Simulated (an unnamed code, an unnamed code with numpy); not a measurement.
# Electron–phonon renormalisation of the gap of BN, part 2 of 4

How does the gap of BN change when the atoms vibrate?

unnamed code; DFT LDA, scalar-relativistic, plane waves, PAW.

So far, gap on the ground-state mesh (eV): step 2 (run at the given cell) 4.35; step 3 (smearing width 0.01 eV, other band count) 4.35.

**5. Reference at rest, 2 atoms**

The undisplaced cell with the same mesh and settings, so that errors cancel in the differences.

input.yaml

```yaml
crystal:
  lattice:
    - [0.0, 1.813001, 1.813001]
    - [1.813001, 0.0, 1.813001]
    - [1.813001, 1.813001, 0.0]
  atoms:
    - { symbol: B, position: [0.0, 0.0, 0.0] }
    - { symbol: "N", position: [0.25, 0.25, 0.25] }
kpoints:
  mp_grid: { grid: [12, 12, 12] }
hamiltonian:
  xc: lda
scf:
  occupations: { method: gaussian, width: 0.01 }
  n_extra_bands: 8
output:
  eigenvalues: true
  eigenstates:
    kpoints: [[0.0, 0.0, 0.0], [0.0, 0.5, 0.5], [0.5, 0.0, 0.5], [0.5, 0.5, 0.0]]
checkpoint:
  read: start.run
  write: ck
  compress: false
  write_wavefunctions: false
  write_every: 100000
```

Launch:

```bash
> dft run input.yaml --threads 8 --pin off --max-ram 16384MiB --backend cpu --events-out ev --progress --plain --runs-dir out
```

Numbers of over 12 decimals in the logs are rounded to 6 here.

The log of the run:

```text
[...]
Crystal: 2 atoms, lattice volume = 11.919 Å³
Basis set: ecut = 420 eV, 259 PW (Γ)
Bands: 12, of which v1, the nominal top of the filled ones, is band 4 counted from 1 (3 counted from 0)
Symmetry: 24 space group operations
[...]
k-points: 72 of 1728 (time reversal used)
[...]
SCF iter   6: F=-526.448327 eV  HF=-526.448327 eV  |F-HF|=0.00e0  |Δ(HF+E_count)|=  1.14e-13  Δρ=1.95e-10  dr2=2.29e-18  ethr=1.00e-12  ⟨swp⟩=1.0  Hψ=2016  notcnv=0
SCF 1 converged in 6 iterations: F = -526.448327 eV  dr2 = 2.29e-18
[...]
SCF converged after 6 iterations
Free energy (F): -526.448327 eV
[...]
Internal energy: -526.448327 eV  (E = F + TS)
E sigma→0 (E₀):  -526.448327 eV
Fermi energy:    12.951701 eV
[...]
--- Band table (eV; the first three rows and the last of 72) ---
  k-point 0: bands = [-9.1944, 10.7768, 10.7768, 10.7768, 19.4307, 19.4307, 19.4307, 21.0414, ... 4 higher]
  k-point 1: bands = [-9.0259, 9.8790, 10.5974, 10.5974, 19.6448, 19.7015, 19.7015, 21.5853, ... 4 higher]
  k-point 2: bands = [-8.5264, 7.8054, 10.1605, 10.1605, 19.9818, 20.3306, 20.3306, 22.8592, ... 4 higher]
  k-point 71: bands = [-3.2660, 3.3115, 3.8224, 4.2821, 20.1797, 23.8846, 24.9800, 25.2939, ... 4 higher]
```

Run time: 0.65 s. Hardware: 8 threads of Intel Xeon at 2.70GHz, shared host; peak memory 0.3 GiB; 2 s of CPU time.

This step gave:

```
CBM k : 0, -0.5, -0.5
```

From the run's Fermi level; bands 1 to 4 are filled. Levels at the listed points:

```csv
k1,k2,k3,band 2 (eV),band 3 (eV),band 4 (eV),band 5 (eV),band 6 (eV),band 7 (eV)
0,0,0,-2.175,-2.175,-2.175,6.479,6.479,6.479
0,0.5,0.5,-11,-7.054,-7.054,2.175,6.943,15.38
0.5,0,0.5,-11,-7.054,-7.054,2.175,6.943,15.38
0.5,0.5,0,-11,-7.054,-7.054,2.175,6.943,15.38
```

**6. Frozen phonon, amplitude 0.12864 amu½ Å**

The atoms are displaced along one zone-centre mode by its zero-point amplitude, in both senses: the odd part gives the linear coupling, the even part the shift of the gap.

input.yaml, the sections that differ from step 5:

```yaml
crystal:
  lattice:
    - [0.0, 1.813001, 1.813001]
    - [1.813001, 0.0, 1.813001]
    - [1.813001, 1.813001, 0.0]
  atoms:
    - { symbol: B, position: [0.0103709851, 0.0048871285, -0.0048871285] }
    - { symbol: "N", position: [0.2419963423, 0.2462280524, 0.2537719476] }
scf:
  occupations: { method: gaussian, width: 0.01 }
  n_extra_bands: 8
  convergence: { dr2_threshold: 1.0e-10 }
# kpoints, hamiltonian, output: as in step 5
# checkpoint: removed
```

The log of the run:

```text
[...]
Crystal: 2 atoms, lattice volume = 11.919 Å³
Basis set: ecut = 420 eV, 259 PW (Γ)
Bands: 12, of which v1, the nominal top of the filled ones, is band 4 counted from 1 (3 counted from 0)
Symmetry: 1 space group operations
[...]
k-points: 868 of 1728 (time reversal used)
[...]
SCF iter   1: F=—  HF=-526.418260 eV  |F-HF|=—  |Δ(HF+E_count)|=         —  Δρ=7.25e-3  dr2=4.54e-3  ethr=1.77e-3  ⟨swp⟩=5.1  Hψ=54551  notcnv=0
[...]
SCF iter   6: F=-526.416814 eV  HF=-526.416814 eV  |F-HF|=2.61e-11  |Δ(HF+E_count)|=  1.13e-10  Δρ=7.58e-7  dr2=3.67e-11  ethr=1.25e-12  ⟨swp⟩=5.2  Hψ=35372  notcnv=0
SCF 1 converged in 6 iterations: F = -526.416814 eV  dr2 = 3.67e-11
[...]
SCF converged after 6 iterations
Free energy (F): -526.416814 eV
[...]
Internal energy: -526.416814 eV  (E = F + TS)
E sigma→0 (E₀):  -526.416814 eV
Fermi energy:    13.152235 eV
[...]
--- Band table (eV; the first three rows and the last of 868) ---
  k-point 0: bands = [-9.1964, 10.2861, 10.7957, 11.2130, 19.0895, 19.3925, 19.8552, 21.0539, ... 4 higher]
  k-point 1: bands = [-9.0283, 9.6233, 10.4172, 11.0188, 19.3287, 19.5782, 20.1360, 21.6416, ... 4 higher]
  k-point 2: bands = [-8.5302, 7.6644, 9.9054, 10.5670, 19.7886, 20.0166, 20.8230, 22.9451, ... 4 higher]
  k-point 867: bands = [-4.9782, 0.0562, 8.6683, 9.1735, 20.7155, 21.0360, 21.9865, 25.8982, ... 4 higher]
```

Run time: 2.6 s. Hardware: 8 threads; peak memory 0.49 GiB.

This step gave:

* free energy: -526.4168 eV
* energy per atom: -263.2084 eV
* gap on the ground-state mesh: 3.879 eV
* direct gap on the ground-state mesh: 7.877 eV

From the run's Fermi level; bands 1 to 4 are filled. Levels at the listed points:

```csv
k1,k2,k3,band 2 (eV),band 3 (eV),band 4 (eV),band 5 (eV),band 6 (eV),band 7 (eV)
0,0,0,-2.866,-2.357,-1.939,5.937,6.24,6.703
0,0.5,0.5,-11.21,-7.247,-7.224,1.939,6.664,15.2
0.5,0,0.5,-11.21,-7.314,-7.165,1.944,6.673,15.1
0.5,0.5,0,-11.2,-7.475,-7.055,1.974,6.739,14.8
```

**7. Frozen phonon, amplitude -0.12864 amu½ Å**

input.yaml, the sections that differ from step 6:

```yaml
crystal:
  lattice:
    - [0.0, 1.813001, 1.813001]
    - [1.813001, 0.0, 1.813001]
    - [1.813001, 1.813001, 0.0]
  atoms:
    - { symbol: B, position: [-0.0103709851, -0.0048871285, 0.0048871285] }
    - { symbol: "N", position: [0.2580036577, 0.2537719476, 0.2462280524] }
# kpoints, hamiltonian, scf, output: as in step 6
```

The log of the run:

```text
[...]
Crystal: 2 atoms, lattice volume = 11.919 Å³
Basis set: ecut = 420 eV, 259 PW (Γ)
Bands: 12, of which v1, the nominal top of the filled ones, is band 4 counted from 1 (3 counted from 0)
Symmetry: 1 space group operations
[...]
k-points: 868 of 1728 (time reversal used)
[...]
Fermi energy:    13.152235 eV
[...]
--- Band table (eV; the first three rows and the last of 868) ---
  k-point 0: bands = [-9.1964, 10.2861, 10.7957, 11.2130, 19.0895, 19.3925, 19.8552, 21.0539, ... 4 higher]
  k-point 1: bands = [-9.0276, 9.9351, 10.1774, 10.9154, 19.2764, 19.7068, 20.1438, 21.5553, ... 4 higher]
  k-point 2: bands = [-8.5272, 7.8924, 9.7207, 10.4650, 19.6666, 20.2335, 20.8145, 22.7859, ... 4 higher]
  k-point 867: bands = [-4.9446, 0.2472, 8.4924, 9.0540, 20.5268, 21.0027, 21.7171, 25.4511, ... 4 higher]
[key lines of the parts left out:]
SCF converged after 6 iterations
Free energy (F): -526.416814 eV
```

It took 2.6 s on 8 threads; peak memory 0.49 GiB; 16 s of CPU time.

From the run's Fermi level; bands 1 to 4 are filled. Levels at the listed points:

(Unchanged from step 6.)

**8. Shifts by mode**

The pairs of runs are combined mode by mode.

This step: DFT LDA, scalar-relativistic, plane waves, PAW (unnamed code with numpy post-processing).

Numbers from this step:

- zero-point shift from zone-centre modes: -30 meV

D: r.m.s. linear shift or splitting per unit displacement, normalised to the mass of the cell; one member of each degenerate set. Frozen modes, by row:

```csv
mode,symmetry,frequency (cm⁻¹),degeneracy,|D| at the valence edge (eV/Å),|D| at the conduction edge (eV/Å),"gap shift at the zero-point amplitude, one mode (meV)",frequency from the energy (cm⁻¹)
4,T2,1019,3,14.65,0,-10.01,1018
```

Zone-centre optical modes alone, quadratic order. Gap shift against temperature:

```csv
temperature (K),gap shift (meV)
0,-30
100,-30
200,-30.1
300,-30.5
400,-31.6
600,-35.7
800,-41.5
```

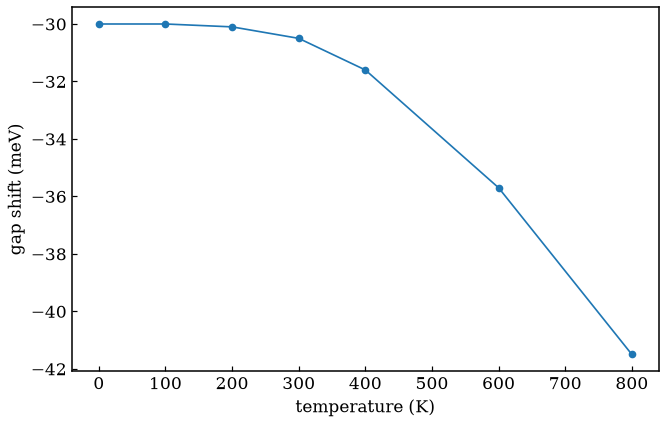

Gap shift, plotted against temperature.

**9. Phonons**

This step: DFT LDA, scalar-relativistic, plane waves, PAW (unnamed code).

input.yaml

```yaml
crystal:
  lattice:
    - [0.0, 1.813001, 1.813001]
    - [1.813001, 0.0, 1.813001]
    - [1.813001, 1.813001, 0.0]
  atoms:
    - { symbol: B, position: [0.0, 0.0, 0.0] }
    - { symbol: "N", position: [0.25, 0.25, 0.25] }
kpoints:
  mp_grid: { grid: [12, 12, 12] }
hamiltonian:
  xc: lda
scf:
  occupations: { method: fixed }
output:
  eigenvalues: true
phonons:
  method: dfpt
  qmesh: [3, 3, 3]
  temperatures: { t_max: 1000, t_step: 50 }
  qpath:
    path:
      - [[0.0, 0.0, 0.0], [-0.5, -0.5, 0.0], [-0.375, -0.375, 0.25]]
      - [[-0.375, 0.0, 0.375], [0.0, 0.0, 0.0], [0.0, 0.0, 0.5], [-0.5, -0.25, 0.25], [-0.5, -0.5, 0.0]]
    npoints: 10
```

The log of the run:

```text
Warning: phonons: the dynamical matrix that this run interpolates holds no multipole term above the dipole-dipole one, and a site of this crystal is no centre of inversion, so its interpolated transverse optical and acoustic branches and sound speeds can stay off near Gamma, and the density of states and the thermodynamics with them. What a run solves at a wave vector of phonons.qpoints, Gamma apart, where the deck admits one, is free of this, and under fd what a larger phonons.supercell samples
[...]
Crystal: 2 atoms, lattice volume = 11.919 Å³
Basis set: ecut = 420 eV, 259 PW (Γ), exchange–correlation on 36×36×36 points (8 copies of the dense FFT grid, shifted against one another)
Bands: 8, of which v1, the nominal top of the filled ones, is band 4 counted from 1 (3 counted from 0)
Symmetry: 24 space group operations
k-points: 72 of 1728 (time reversal used)
[...]
SCF iter   1: F=—  HF=-526.449734 eV  |F-HF|=—  |Δ(HF+E_count)|=         —  Δρ=7.21e-3  dr2=4.50e-3  ethr=1.77e-3  ⟨swp⟩=3.8  Hψ=3278  notcnv=0  defer=110
[...]
SCF iter   8: F=-526.448328 eV  HF=-526.448328 eV  |F-HF|=4.55e-13  |Δ(HF+E_count)|=  6.59e-12  Δρ=1.18e-7  dr2=4.95e-13  ethr=1.00e-12  ⟨swp⟩=5.4  Hψ=2287  notcnv=0
SCF 1 converged in 8 iterations: F = -526.448328 eV  dr2 = 4.95e-13
[...]
k-points: 280 of 1728 (irreducible under 4 space group operations, time reversal used)
[...]
SCF iter   1: F=—  HF=-526.448328 eV  |F-HF|=—  |Δ(HF+E_count)|=         —  Δρ=1.20e-7  dr2=4.56e-13  ethr=5.27e-9  ⟨swp⟩=3.0  Hψ=19111  notcnv=0  defer=449
eigensolver tolerance schedule: the retry pair's looser diagonalisation over-reported the residual by 925320.72 of it (diagonalisation noise at an unbounded share of the residual, at the tolerance the schedule requests for it); recorded, not acted on — ethr = c·dr2/N_el stays at c = 1.0e-1
[...]
SCF iter   2: F=-526.448328 eV  HF=-526.448328 eV  |F-HF|=1.14e-13  |Δ(HF+E_count)|=  5.56e-11  Δρ=5.35e-8  dr2=1.04e-13  ethr=1.00e-12  ⟨swp⟩=5.4  Hψ=9978  notcnv=0
SCF 2 converged in 2 iterations: F = -526.448328 eV  dr2 = 1.04e-13
[...]
SCF converged after 8 iterations
Free energy (F): -526.448328 eV
[...]
Internal energy: -526.448328 eV  (E = F + TS)
E sigma→0 (E₀):  -526.448328 eV
Fermi energy:    10.776829 eV
[...]
--- Band table (eV; the first three rows and the last of 72) ---
[...]
--- Phonons (Γ-DFPT): 2 representative perturbations + reference (Σ response iterations 6) ---
  ASR residual: 7.030e-5 → 0.000e0 eV/Å²; symmetrization residual: 5.911e-7 eV/Å²
  ASR residual per site (eV/Å²): 1.73e-5 7.03e-5
  Γ frequencies (cm⁻¹): 0.00 0.00 0.00 1018.62 1018.62 1018.62
  Unit cell's response to a homogeneous field, on a k mesh of 12×12×12: 1 representative field direction (Σ response iterations 6)
  ε∞ (high-frequency dielectric tensor):
        4.601622     0.000000    -0.000000
       -0.000000     4.601622    -0.000000
        0.000000     0.000000     4.601622
  ε⁰ (static dielectric tensor): not given — the deck does not say what the cell's rigid motions are, and on a molecule in a box or a wire the rigid rotations would enter the sum over the modes at Γ. For a crystal or a slab, whose only rigid motions are the translations, set phonons.rigid_motions: translations.
  Born effective charges Z* (e; rows j = field, columns β = displacement):
    site 0:
         1.89610   -0.00000    0.00000
         0.00000    1.89610   -0.00000
         0.00000   -0.00000    1.89610
    site 1:
        -1.89610    0.00000   -0.00000
        -0.00000   -1.89610    0.00000
        -0.00000    0.00000   -1.89610
  Z* charge neutrality: 5.807e-7 e pre-enforcement
[...]
optical modes at Γ without the LO–TO term, one row a degenerate level:
      ω (cm⁻¹)  modes    IR ((D/Å)²/amu)
       1018.62      3            40.7835
  optical modes at Γ + LO–TO along q̂ = [1.0000, 0.0000, 0.0000]:
      ω (cm⁻¹)  modes    IR ((D/Å)²/amu)
       1018.62      2            27.1890
       1251.51      1            13.5945
  optical modes at Γ + LO–TO along q̂ = [0.0000, 1.0000, 0.0000]:
      ω (cm⁻¹)  modes    IR ((D/Å)²/amu)
       1018.62      2            27.1890
       1251.51      1            13.5945
  optical modes at Γ + LO–TO along q̂ = [0.0000, 0.0000, 1.0000]:
      ω (cm⁻¹)  modes    IR ((D/Å)²/amu)
       1018.62      2            27.1890
       1251.51      1            13.5945
--- Phonons (arbitrary-q DFPT): 4 irreducible q on the 3×3×3 mesh ---
  q = [0.0000, 0.0000, 0.0000] (star 1, of the zone-centre solve; hermiticity 5.08e-8, symmetrization 1.83e-15): -0.00 0.00 0.00 1018.62 1018.62 1018.62
  q = [0.0000, 0.0000, 0.3333] (star 8, 2 solved perturbations on 936 of 1728 k-point pairs; hermiticity 1.83e-8, symmetrization 6.46e-15): 422.48 422.48 766.95 970.71 970.71 1186.62
  q = [0.0000, 0.3333, 0.3333] (star 6, 4 solved perturbations in 1608 linear systems a pass and spin channel, the states on 510 of 1728 k-point pairs; hermiticity 1.96e-8, symmetrization 3.33e-12): 576.43 576.43 798.80 931.20 931.20 1200.93
[...]
sum rule: each row above includes the acoustic sum rule's correction from the zone centre's row sums; it moved no ω² by more than (1.17 cm⁻¹)²
  mesh force constants: q→R imaginary residual 1.49e-16; ASR residual 7.030e-5 → 0.000e0 eV/Å²; symmetrization residual 1.776e-14 eV/Å²
  interpolated dispersion: 63 rows × 6 modes
  density of states and harmonic sums: on the 30×30×30 q-mesh, interpolated from the force constants of a 3×3×3 supercell (with the dipole–dipole term)
  largest difference from the sums on the solved wave vectors: F 1.04e-2 eV, S 2.02e-5 and C_V 9.34e-6 eV/K
  zero-point energy: 0.308635 eV/cell   skipped modes (ω ≤ 0): 3   left out of the sums: 1.85e-5 of the cell's modes: C_V's classical limit lies that fraction below 3 k_B per atom; for a crystal, a wire or a layer, F and S can be off by more, and a phonons.interpolated_qmesh denser along its periods is the remedy for the sampling
```

The job ended after 17 s (8 threads; peak memory 0.58 GiB).

Numbers from this step:

* free energy: -526.4483 eV
* energy per atom: -263.2242 eV
* ε static absent: rigid_motions_undeclared
* lowest on path: 0 cm⁻¹
* zero point energy: 0.3086 eV/cell
* unstable on mesh: no
* share imaginary: 0
* highest frequency: 1251 cm⁻¹
* mean frequency: 829.8 cm⁻¹
* Debye temperature moment2: 1598 K, from the second moment of the spectrum
* log mean frequency: 790.7 cm⁻¹
* gap on the ground-state mesh: 4.350 eV
* direct gap on the ground-state mesh: 8.654 eV

LO-TO term included. The phonon branches at the labelled points (cm⁻¹):

```csv
point,branch 1,branch 2,branch 3,branch 4,branch 5,branch 6
Γ,0,0,0,1019,1019,1252
X,723,723,849,849,1004,1119
U,670,848,858,876,943,1058
jump to K,670,848,858,876,943,1058
Γ,0,0,0,1019,1019,1252
L,500,500,936,945,945,1119
W,763,769,863,951,962,974
X,723,723,849,849,1004,1119
```

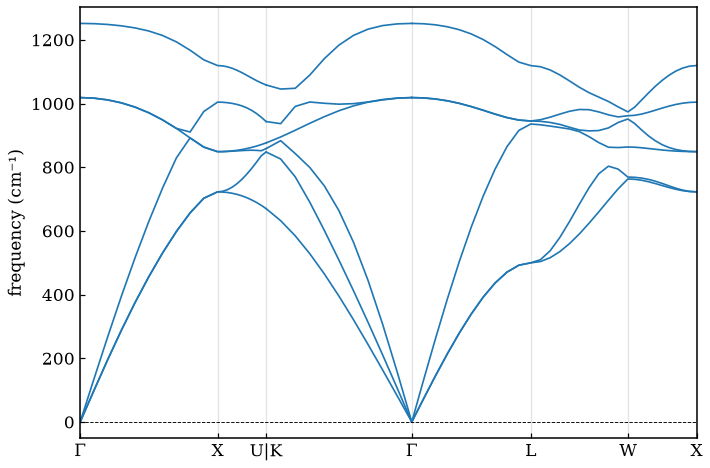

Phonon branches along the path.

The phonon density of states has structure finer than the step of the table below, so its rows give means over 100 cm⁻¹, whole bins alone (the curve runs from 5 to 1255 cm⁻¹). Peaks (cm⁻¹: height): 875.0: 0.0146, 915.0: 0.0168, 975.0: 0.0273, 1045.0: 0.00597.

Tetrahedra on 30 30 30, mean over bins of 10 cm⁻¹. Table of phonon density of states by wavenumber; means over each step:

```csv
wavenumber (cm⁻¹),phonon density of states (1/cm⁻¹/cell)
100,1.1e-4
200,4.3e-4
300,0.00105
400,0.00220
500,0.00481
600,0.00603
700,0.00576
800,0.00441
900,0.0134
1000,0.0132
1100,0.00510
1200,0.00346
```

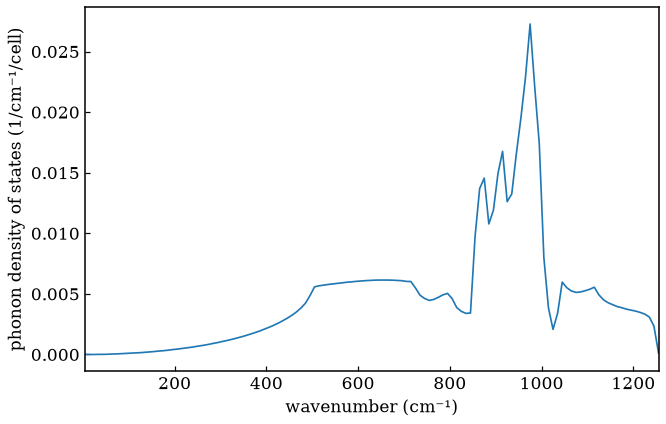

Phonon density of states against wavenumber.

[end of part 2 of 4]

[Launcher and loader lines and one remark on files are left out of these logs.]

[Logs are printed without paths, hosts, clocks, repeated set-up lines and the standing remarks that a program may print on its own settings, such as how far it seeks lower states.]

[Hosts, paths, dates, database ids (printed as entryN), source tags and the programs' standing remarks are cut or masked in the printed files.]
